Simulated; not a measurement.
**Single-point calculation, with input and output: AlB$_{2}$NH$_{4}$**

AlB$_{2}$NH$_{4}$, computed with RKS PBE-D4/def2-TZVPP.

The geometry is a minimum found at another level. The geometry comes from this level: PBE0-D4/def2-TZVP.

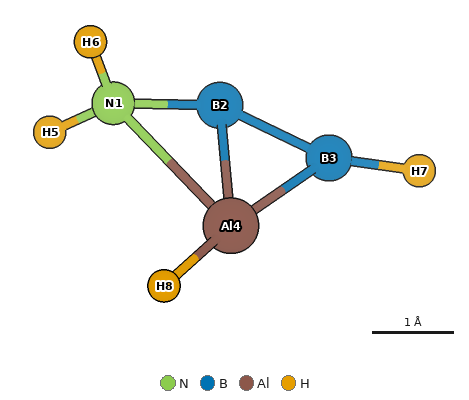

**Figure 1.** The structure (ball-and-stick view, seen at a tilt; atoms are numbered from 1 in the order of the input). Sticks mark near contacts.

### The input
```yaml
crystal:
  periodic: [false, false, false]
  atoms:
    - {symbol: N, position_ang: [-0.818119, 0.920915, -0.293004]}
    - {symbol: B, position_ang: [0.598241, 0.691827, -0.186419]}
    - {symbol: B, position_ang: [1.667360, -0.314219, 0.138534]}
    - {symbol: Al, position_ang: [-0.161859, -1.163152, 0.336838]}
    - {symbol: H, position_ang: [-1.254650, 1.014425, -1.200318]}
    - {symbol: H, position_ang: [-1.299028, 1.482917, 0.396488]}
    - {symbol: H, position_ang: [2.783692, -0.676583, 0.275903]}
    - {symbol: H, position_ang: [-1.515647, -1.956131, 0.531977]}
basis:
  gaussian: {orbitals: def2-TZVPP}
hamiltonian: {xc: pbe, dispersion: d4}
```

Machine: 2 threads of Arm Neoverse V2, 23 GiB of memory available, shared host.

Command:
```bash
dft run in.yaml --threads 2 --pin off --events-out ev --progress --plain --max-ram 4352MiB
```

### The program's output
```
Functional definition: PBE
  name "PBE"
  cite "Perdew, Burke & Ernzerhof, Phys. Rev. Lett. 77, 3865 (1996) doi:10.1103/PhysRevLett.77.3865"
  parent pbe
  parameter kappa = 0.804
  parameter beta = 0.06672455060314922
  exchange = pbe_x(kappa = kappa, mu = beta*pi^2/3)
  correlation = pbe_c(beta = beta)
998 factors; their error is unknown
mean field evaluation 1: about -9481.0685 eV, gradient 7.7e1 eV
mean field evaluation 2: about -9405.9028 eV, gradient 1.5e2 eV
mean field evaluation 4: about -9494.3009 eV, gradient 2.6e1 eV
mean field evaluation 8: about -9496.8070 eV, gradient 1.9e-1 eV
mean field evaluation 16: about -9496.7956 eV, gradient 1.2e-4 eV
mean field -9496.79558397 eV, -349.0008005515 hartree, gradient 3.0e-5 eV, S^2 0.000000; 0 other end points of the search recorded, 0 dependent functions left out
reference -9496.79562904 eV, -349.0008022078 hartree; 17, 17 occupied and 174, 174 virtual orbitals, 998 factors
Total energy: -9496.94190402 eV, -349.0061777144 hartree
```

### Results in brief

- outcome: converged
- total energy: −9496.9419 eV
- mean-field energy: −9496.7956 eV
- dispersion energy: −0.1463 eV
- SCF solution under orbital rotations: stable
- wall time: 2 s (CPU time 3.8 s)
- peak memory: 0.2 GiB
